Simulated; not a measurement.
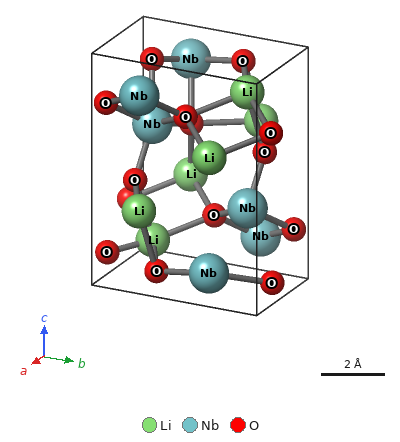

**Figure 1.** The input geometry (ball-and-stick view of the cell of the calculation, seen slightly off an axis).

**Single-point calculation of Li$_{4}$Nb$_{4}$O$_{11}$ (charge +2)**

- system: Li$_{4}$Nb$_{4}$O$_{11}$ (defect cell, 19 atoms in the cell, total charge +2)
- method: DFT PBEsol, scalar-relativistic, plane waves, PAW, PAW set soft_1, no spin polarisation

The structure derives from an entry of the Crystallography Open Database. Figures and captions count atoms from 1; the log counts them from 0 in places.

**Input file**
```yaml
crystal:
  lattice:
    - [5.1950821957, 0.0, 0.0]
    - [0.0, 2.9993821042, -4.7271664166]
    - [0.0, 5.9987642083, 4.7271664167]
  atoms:
    - { symbol: Li, position: [0.0, 0.2865432153, 0.3567283924] }
    - { symbol: Li, position: [0.5, 0.7865432153, 0.8567283924] }
    - { symbol: Li, position: [0.0, 0.7134567847, 0.6432716076] }
    - { symbol: Li, position: [0.5, 0.2134567847, 0.1432716076] }
    - { symbol: Nb, position: [0.0, 0.7111568631, 0.1444215685] }
    - { symbol: Nb, position: [0.5, 0.2111568631, 0.6444215685] }
    - { symbol: Nb, position: [0.0, 0.2888431369, 0.8555784315] }
    - { symbol: Nb, position: [0.5, 0.7888431369, 0.3555784315] }
    - { symbol: O, position: [0.8020967884, 0.0253128181, 0.7589912829] }
    - { symbol: O, position: [0.3020967884, 0.5253128181, 0.2589912829] }
    - { symbol: O, position: [0.3273039138, 0.1547135204, 0.8883919851] }
    - { symbol: O, position: [0.3705992977, 0.852616732, 0.5862951967] }
    - { symbol: O, position: [0.8705992977, 0.352616732, 0.0862951967] }
    - { symbol: O, position: [0.1979032116, 0.9746871819, 0.2410087171] }
    - { symbol: O, position: [0.6979032116, 0.4746871819, 0.7410087171] }
    - { symbol: O, position: [0.1726960862, 0.3452864796, 0.6116080149] }
    - { symbol: O, position: [0.7346286558, 1.0119822302, 0.1009641297] }
    - { symbol: O, position: [0.6294007023, 0.147383268, 0.4137048033] }
    - { symbol: O, position: [0.1294007023, 0.647383268, 0.9137048033] }
total_charge: 2
basis:
  ecutwfc: 420
kpoints:
  mp_grid: { grid: [4, 4, 4] }
hamiltonian:
  xc: pbesol
  pseudopotentials: { kind: paw, paw: { folder: soft_1 } }
scf:
  occupations: { method: gaussian, width: 0.05 }
output:
  forces: true
  stress: true
  eigenvalues: true
  write_density: true
  write_potential: true
  elf: true
  volumetric_format: npy
```

Machine: 4 threads of Arm Neoverse N1, 98 GiB of memory available, shared host.

Run as:
```bash
dft run input.yaml --threads 4 --pin off --max-ram 8192MiB --backend cpu --events-out ev --progress --plain --runs-dir out
```

**The program's output**
```
Warning: [file] the record states the generating functional pbe (its physics header spells it `PBE`), which answers neither for hamiltonian.xc's functional nor for the pbesol family's — results may be inconsistent (PPs are generated against a specific XC)
Warning: [file] the record states the generating functional pbe (its physics header spells it `PBE`), which answers neither for hamiltonian.xc's functional nor for the pbesol family's — results may be inconsistent (PPs are generated against a specific XC)
Warning: [file] the record states the generating functional pbe (its physics header spells it `PBE`), which answers neither for hamiltonian.xc's functional nor for the pbesol family's — results may be inconsistent (PPs are generated against a specific XC)
Engine: dft, aarch64-unknown-linux-gnu
Pseudopotentials: kind: paw
Pseudopotential: Li, paw, valence charge 3, recommended cutoff 420 eV (normal), [file]
Pseudopotential: Nb, paw, valence charge 13, recommended cutoff 420 eV (normal), [file]
Pseudopotential: O, paw, valence charge 6, recommended cutoff 420 eV (normal), [file]
Functional definition: PBEsol
  exchange = pbesol_x
  correlation = pbesol_c
Crystal: 19 atoms, lattice volume = 220.977 Å³
Basis set: ecut = 420 eV, 4339 PW (Γ), exchange–correlation on 72×80×108 points (8 copies of the dense FFT grid, shifted against one another)
Bands: 83, of which v1, the nominal top of the filled ones, is band 64 counted from 1 (63 counted from 0)
Symmetry: 1 space group operations
Space group: P1 (ITA 1), of the structure as read, at distance tolerance 6.0e-5 Å
k-points: 36 of 64 (time reversal used)
Non-local potential: Li, projectors of the file, l = 0: 3, l = 1: 2, l = 2: 1
Non-local potential: Nb, projectors of the file, l = 0: 3, l = 1: 2, l = 2: 2, l = 3: 1
Non-local potential: O, projectors of the file, l = 0: 2, l = 1: 2, l = 2: 1
PAW form: soft (Blöchl's): semilocal exchange-correlation on the pseudo side does not see the compensation charge
PAW frozen core: Nb, regenerated for the run's functional, and the local potential with it (the file was generated under x = pbe(κ = 0.804, μ = 0.2195149727645171), c = pbe(β = 0.06672455060314922))
PAW frozen core: O, regenerated for the run's functional, and the local potential with it (the file was generated under x = pbe(κ = 0.804, μ = 0.2195149727645171), c = pbe(β = 0.06672455060314922))
PAW one-centre angular grid: Li, 110 points (default); XC on 64 Gauss nodes
PAW one-centre angular grid: Nb, 590 points (default); XC on 64 Gauss nodes
PAW one-centre angular grid: O, 110 points (default); XC on 64 Gauss nodes
Initial density: superposition of atomic densities (chi_scale 0.1, normalization cell, long waves kept (reshape's long-wave potential 0.26 eV rms))
Initial wavefunctions: pseudopotential atomic-orbital guess
Functional: x = pbesol(κ = 0.804, μ = 0.12345679012345678), c = pbesol(β = 0.046)
SCF iter   1: F=—  HF=-24997.170925 eV  |F-HF|=—  |Δ(HF+E_count)|=         —  Δρ=8.54e-2  dr2=1.66e1  ethr=3.10e-3  ⟨swp⟩=5.0  Hψ=9924  notcnv=0  defer=227
preconditioner: auto → Resta (q_TF=auto, 2.491 Å⁻¹)  ε∞=5.5  [insulator: Δε(μ)=1.066 eV  Ē_g=11.029 eV  σ=0.050 eV  W_gap=1.00  n_scr=54 (ndim 8)  ℏωp=23.4 eV  f_vac=0.000  D(μ)=0.00/eV (n_scr^D=0)  ε∞_Penn≈5.5]
SCF iter   2: F=—  HF=-24994.598953 eV  |F-HF|=—  |Δ(HF+E_count)|=    2.57e0  Δρ=4.09e-2  dr2=4.10e0  ethr=3.10e-3  ⟨swp⟩=2.1  Hψ=4929  notcnv=0  defer=452
SCF iter   3: F=—  HF=-24993.904182 eV  |F-HF|=—  |Δ(HF+E_count)|=   6.95e-1  Δρ=8.12e-3  dr2=1.66e-1  ethr=3.10e-3  ⟨swp⟩=3.0  Hψ=4898  notcnv=0  defer=452
SCF iter   4: F=—  HF=-24993.907976 eV  |F-HF|=—  |Δ(HF+E_count)|=   3.79e-3  Δρ=2.24e-3  dr2=1.69e-2  ethr=1.30e-4  ⟨swp⟩=2.6  Hψ=4144  notcnv=0  defer=425
SCF iter   5: F=—  HF=-24993.914852 eV  |F-HF|=—  |Δ(HF+E_count)|=   6.88e-3  Δρ=8.45e-4  dr2=2.50e-3  ethr=1.32e-5  ⟨swp⟩=2.6  Hψ=4373  notcnv=0  defer=422
SCF iter   6: F=—  HF=-24993.916362 eV  |F-HF|=—  |Δ(HF+E_count)|=   1.51e-3  Δρ=2.46e-4  dr2=2.64e-4  ethr=1.96e-6  ⟨swp⟩=2.0  Hψ=3755  notcnv=0  defer=422
SCF iter   7: F=—  HF=-24993.916483 eV  |F-HF|=—  |Δ(HF+E_count)|=   1.21e-4  Δρ=7.20e-5  dr2=1.55e-5  ethr=2.06e-7  ⟨swp⟩=2.0  Hψ=3745  notcnv=0  defer=422
SCF iter   8: F=—  HF=-24993.916576 eV  |F-HF|=—  |Δ(HF+E_count)|=   9.33e-5  Δρ=2.26e-5  dr2=1.56e-6  ethr=1.21e-8  ⟨swp⟩=2.0  Hψ=4890  notcnv=0  defer=422
SCF iter   9: F=—  HF=-24993.916577 eV  |F-HF|=—  |Δ(HF+E_count)|=   6.32e-7  Δρ=7.20e-6  dr2=1.26e-7  ethr=1.22e-9  ⟨swp⟩=2.0  Hψ=4726  notcnv=0  defer=422
SCF iter  10: F=-24993.916577 eV  HF=-24993.916577 eV  |F-HF|=1.30e-9  |Δ(HF+E_count)|=   2.93e-8  Δρ=2.07e-6  dr2=9.73e-9  ethr=7.81e-11  ⟨swp⟩=14.4  Hψ=19994  notcnv=0
SCF 1 converged in 10 iterations: F = -24993.916577 eV  dr2 = 9.73e-9
  greatest PAW one-centre occupation: 1.000 electrons in one spin orbital (limit 2), on the Li atom at site 3 (counted from 0), in its partial waves of l = 0
```

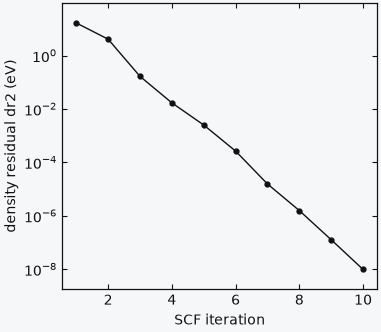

**Figure 2.** Convergence of the self-consistent field: density residual dr2 against the SCF iteration. The residual falls at every step.

```
SCF converged after 10 iterations
Free energy (F): -24993.916577 eV
Harris-Foulkes:  -24993.916577 eV  (|F-HF|=1.30e-9)
Internal energy: -24993.916575 eV  (E = F + TS)
E sigma→0 (E₀):  -24993.916576 eV
Entropy (-TS):   -0.000002 eV (-0.000 meV/atom)
Fermi energy:    7.487197 eV
--- Per-component energies (eV) ---
  E_band       = -1167.017509
  E_kinetic    = 3362.871050
  E_local      = -9098.613993  (includes V_loc(G=0)·N_el)
  E_nonlocal   = 862.464361
  E_hartree    = 3260.687425
  E_xc         = -1451.410250
  E_vxc        = -1817.141302  (∫ρ·V_xc dr)
  E_paw        = -13907.125461  (= ΣΔE_a)
  E_vpaw       = -997.981624  (= ΣTr[D̂ρ^β])
  E_aug_tail   = 0.009580  (compensation charges beyond the density's cutoff)
  E_ewald      = -8023.942293
  E_core_change = 1.143005  (= ΣΔE_core)
  E_smearing   = -0.000002  (= −TS)
  E_closure    = 0.000000  (closes the sum)
  E_deformation_potential = 32.764451  (in the stress; not in F)
  Σ components = -24993.916577   (vs F -24993.916577, Δ=0.00e0)
--- Forces (eV/Å), atoms counted from 1 ---
  atom   1  Li     0.19978744    -0.55219427     0.76185827
  atom   2  Li     0.15126425     0.12871549    -0.20447302
  atom   3  Li     0.27089695     0.89293793     0.51545950
  atom   4  Li    -1.19015507     0.53490226    -0.85808969
  atom   5  Nb    -0.00856362    -3.39937698    -4.09895087
  atom   6  Nb     0.15751798     1.93179615     0.30386924
  atom   7  Nb     0.27138305    -1.49498522     0.59881974
  atom   8  Nb    -3.86312636     2.47120884    -2.64373565
  atom   9  O     -0.05354745    -0.55645567    -0.40568950
  atom  10  O     -0.12001802     0.92616685    -0.61315997
  atom  11  O     -0.34824895    -0.25471371    -0.38989750
  atom  12  O      0.82721054    -2.39235591    -0.19651589
  atom  13  O      0.46206600     3.42858231    -1.96421332
  atom  14  O      2.14971666     0.58203162     1.81444936
  atom  15  O      0.05582041    -0.18453643    -0.52985814
  atom  16  O     -0.31379532     0.05169127    -0.34999904
  atom  17  O      1.82409497    -3.13353679     7.34640860
  atom  18  O      0.03718610    -0.88759564     0.68923599
  atom  19  O     -0.50948012     1.90772703     0.22451294
  max |Σ_I F_I| component: 3.10e-5 eV/Å
--- Stress (GPa, compression-positive) ---
        3.967223       1.374922      -2.617015
        1.374919       3.306491       1.492026
       -2.617015       1.492022      -0.943738
  P = ⅓ Tr σ = 2.1100 GPa (21.100 kbar)
--- Band table (eV; the first three rows and the last of 36) ---
  k-point 0: bands = ["-48.7316", "-48.0950", "-47.2470", "-47.1710", "-35.8055", "-35.6940", "-35.0693", "-34.4007", "-25.0476", "-24.9575", "-24.7970", "-24.4770", "-24.3136", "-24.0579", "-23.8159", "-23.6386", "-23.5212", "-23.4477", "-23.3143", "-23.2724", "-10.7025", "-10.2450", "-10.2093", "-9.8765", "-9.7571", "-9.5471", "-9.2073", "-9.0806", "-8.7732", "-8.5653", "-8.1434", "1.8598", "2.0568", "2.1552", "2.3964", "2.4435", "2.5590", "2.7322", "2.9620", "2.9998", "3.2386", "3.2518", "3.3687", "3.4944", "3.7446", "3.8604", "4.2718", "4.3587", "4.4002", "4.6229", "4.7105", "4.8569", "5.0324", "5.1802", "5.2626", "5.6376", "5.7342", "5.7633", "5.9124", "5.9295", "6.1713", "6.4849", "6.8198", "7.3492", "7.6270", "8.9859", "9.0389", "9.8167", "10.0129", "10.2153", "10.3730", "11.0890", "11.1885", "11.4087", "11.4799", "11.5183", "11.7482", "11.8730", "12.7059", "13.0171", "13.9451", "14.4723", "14.7281"]
  k-point 1: bands = ["-48.7316", "-48.0950", "-47.2470", "-47.1710", "-35.8055", "-35.6940", "-35.0693", "-34.4007", "-25.0475", "-24.9575", "-24.7971", "-24.4771", "-24.3136", "-24.0576", "-23.8157", "-23.6386", "-23.5218", "-23.4476", "-23.3141", "-23.2725", "-10.6643", "-10.3109", "-10.1873", "-9.8846", "-9.7655", "-9.5527", "-9.1834", "-9.0811", "-8.7817", "-8.5539", "-8.1396", "1.8817", "2.0645", "2.1988", "2.3637", "2.4612", "2.5637", "2.7391", "2.9099", "2.9968", "3.1348", "3.2122", "3.4080", "3.4726", "3.7471", "3.9429", "4.1557", "4.3124", "4.4450", "4.6599", "4.8087", "4.9480", "5.0756", "5.1401", "5.2943", "5.5468", "5.6744", "5.7483", "5.9082", "5.9998", "6.1739", "6.4761", "6.8094", "7.3172", "7.6545", "8.9892", "9.0534", "9.7792", "9.9896", "10.2568", "10.3546", "11.0936", "11.2118", "11.4167", "11.5040", "11.5424", "11.7368", "11.8874", "12.7557", "12.9954", "13.8818", "14.3520", "14.5887"]
  k-point 2: bands = ["-48.7316", "-48.0950", "-47.2470", "-47.1710", "-35.8055", "-35.6940", "-35.0693", "-34.4007", "-25.0474", "-24.9576", "-24.7972", "-24.4773", "-24.3137", "-24.0572", "-23.8155", "-23.6386", "-23.5224", "-23.4474", "-23.3139", "-23.2725", "-10.6110", "-10.3794", "-10.1787", "-9.8915", "-9.7732", "-9.5576", "-9.1600", "-9.0829", "-8.7895", "-8.5434", "-8.1357", "1.9248", "2.0315", "2.2497", "2.3892", "2.4629", "2.5693", "2.7720", "2.8506", "2.8709", "3.0358", "3.2836", "3.4324", "3.4953", "3.6677", "3.9707", "4.1811", "4.2951", "4.4413", "4.6938", "4.8237", "5.0076", "5.1091", "5.2263", "5.3057", "5.4792", "5.5600", "5.7435", "5.8764", "6.1240", "6.1383", "6.4750", "6.7889", "7.2885", "7.6798", "8.9758", "9.0893", "9.7286", "9.9797", "10.2682", "10.3644", "11.1221", "11.1819", "11.4233", "11.5344", "11.6152", "11.7039", "11.9021", "12.8105", "12.9748", "13.7707", "14.2641", "14.5088"]
  k-point 35: bands = ["-48.7306", "-48.0962", "-47.2330", "-47.1852", "-35.8055", "-35.6940", "-35.0693", "-34.4007", "-25.0557", "-24.9492", "-24.7975", "-24.4433", "-24.3384", "-24.0747", "-23.7506", "-23.7386", "-23.4723", "-23.3899", "-23.3632", "-23.2936", "-10.4089", "-10.2670", "-10.1281", "-9.8945", "-9.7982", "-9.5791", "-9.3001", "-9.2136", "-8.7013", "-8.6643", "-8.1741", "1.9221", "2.0490", "2.2209", "2.2786", "2.3769", "2.5941", "2.7040", "2.8790", "3.0332", "3.1004", "3.3358", "3.4889", "3.6649", "3.7815", "3.8374", "4.0237", "4.2749", "4.5691", "4.7535", "4.8049", "4.9956", "5.0861", "5.2065", "5.2413", "5.3892", "5.6462", "5.7026", "5.8240", "5.9528", "6.2606", "6.3031", "6.7869", "7.2827", "7.6725", "9.1181", "9.1460", "9.6295", "10.0197", "10.2849", "10.5053", "10.8085", "11.0901", "11.2563", "11.5402", "11.6732", "11.7230", "11.9701", "12.3473", "13.0761", "14.1304", "14.6038", "14.7776"]
```

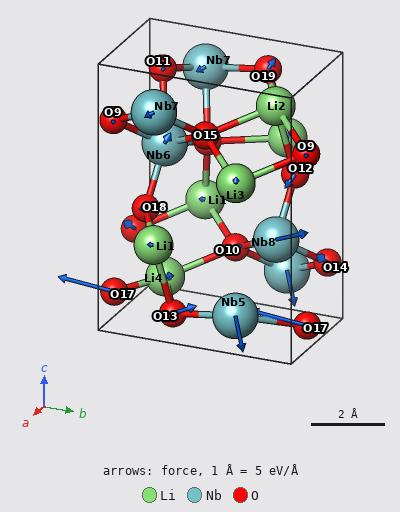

**Figure 3.** Forces on the atoms as blue arrows (ball-and-stick view of the cell of the calculation, seen slightly off an axis; atoms are numbered from 1 in the order of the input); the smallest are left out. The largest act on O17 (8.19 eV/Å); Nb5 (5.33 eV/Å); Nb8 (5.29 eV/Å); O13 (3.98 eV/Å), among others. The geometry is not a stationary point of this energy.

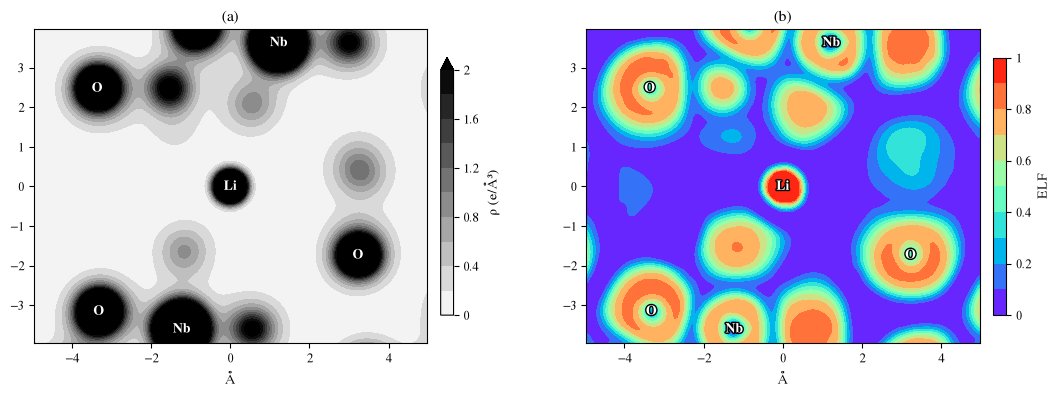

**Figure 4.** (a) valence charge density (pseudo); (b) electron localisation function on the (111) plane of the calculation cell. Nb–O (2.12 Å): the density is about 0.65 e/Å³ at the midpoint; the ELF peaks at about 0.80 in the valence shell of O, 0.6 Å from its nucleus, and drops to about 0.20 between the two atoms. Away from the nuclei the density in this plane falls to 0.01 e/Å³ at its lowest. The strong features right at Li and Nb lie inside the PAW spheres (semicore, d or f shells) and say nothing about bonding. In a PAW calculation such maps are meaningful between the atoms, not at the nuclei.

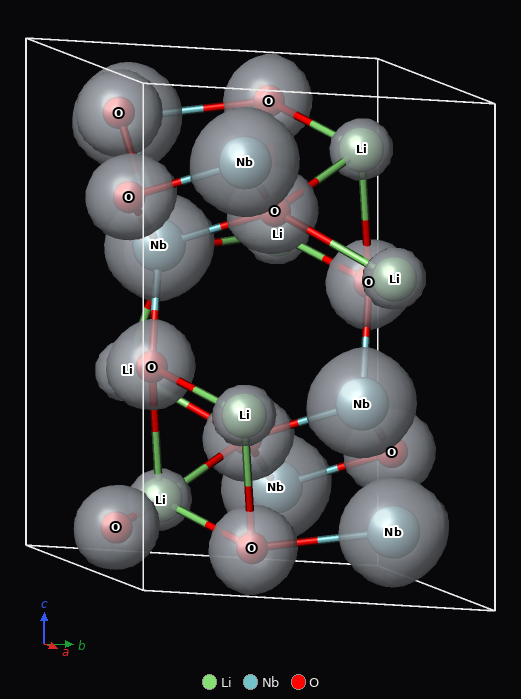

**Figure 5.** Isosurface of the valence charge density (pseudo) at 1.5 e/Å³ (grey), seen slightly off an axis. Sticks mark near contacts. The outline is the calculation cell. At this value the density breaks into separate islands; it holds about 60 % of the electrons treated as valence (semicore included). It is pinched off along the Li–O (1.67 Å), Nb–O (1.89 Å) and Nb–O (2.12 Å) contacts. On the grid the lowest density along these lines, outside the cores, is 0.54 e/Å³ (Li–O, 1.67 Å), 1.1 e/Å³ (Nb–O, 1.89 Å) and 0.64 e/Å³ (Nb–O, 2.12 Å).

**Summary**

```tsv
quantity	value
outcome	converged
electrons treated	128
free energy	−24993.9166 eV
Fermi energy	7.487 eV
gap on the k-point mesh	0.27 eV
pressure	2.11 GPa
largest force (length of the vector)	8.192 eV/Å
wall time	46 s (CPU time 3 min)
peak memory	0.92 GiB
```

Warnings of the run: the PAW datasets were made with another functional.
